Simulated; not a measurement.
# Real and imaginary parts of ε for GaP

GaP (space group F4̄3m, No. 216), with a = 5.451 Å. The run used PBEsol, from independent transitions between the bands, on a mesh of 10 × 10 × 10 k-points with the bands interpolated in between, with Gaussian lines of 0.17 eV full width.

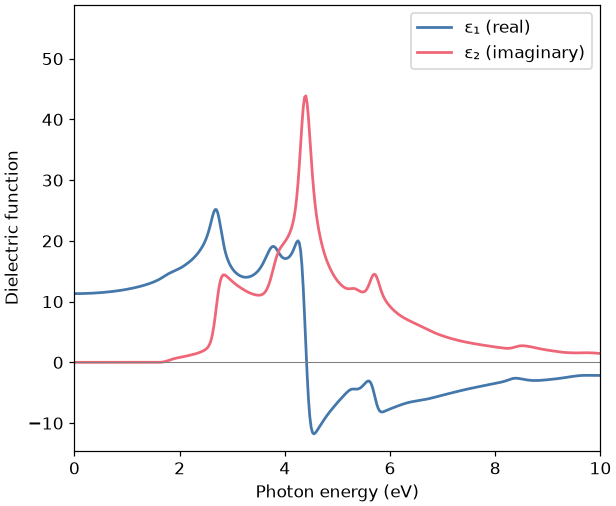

The curve of ε₁ starts from ε∞ = 11.31, which gives a refractive index of 3.36 for light well below the gap. ε₂ is largest at 4.4 eV, where it reaches 43.9, with further clear peaks at 2.8 and 5.7 eV. ε₁ turns negative at 4.4 eV. The smallest vertical gap is 1.74 eV; what little ε₂ shows below it comes from the line width.

Excitons are missing, so measured absorption is stronger near its onset. Local fields are left out too. The smallest gap of all, 1.46 eV, is indirect; the weak absorption that sets in there needs phonons and is missing here. PBEsol as a rule gives too small gaps, so direct absorption probably starts at a higher energy in the real crystal.

Unless a measurement is named, the values are calculated.

Cost of the run (SCF, optical response and bands, PBEsol, GaP, 2 atoms, k-mesh 7×7×7, cutoff 420 eV, dense mesh 10×10×10): 5.5 s of wall time on 4 threads of Arm Neoverse V2, shared host.
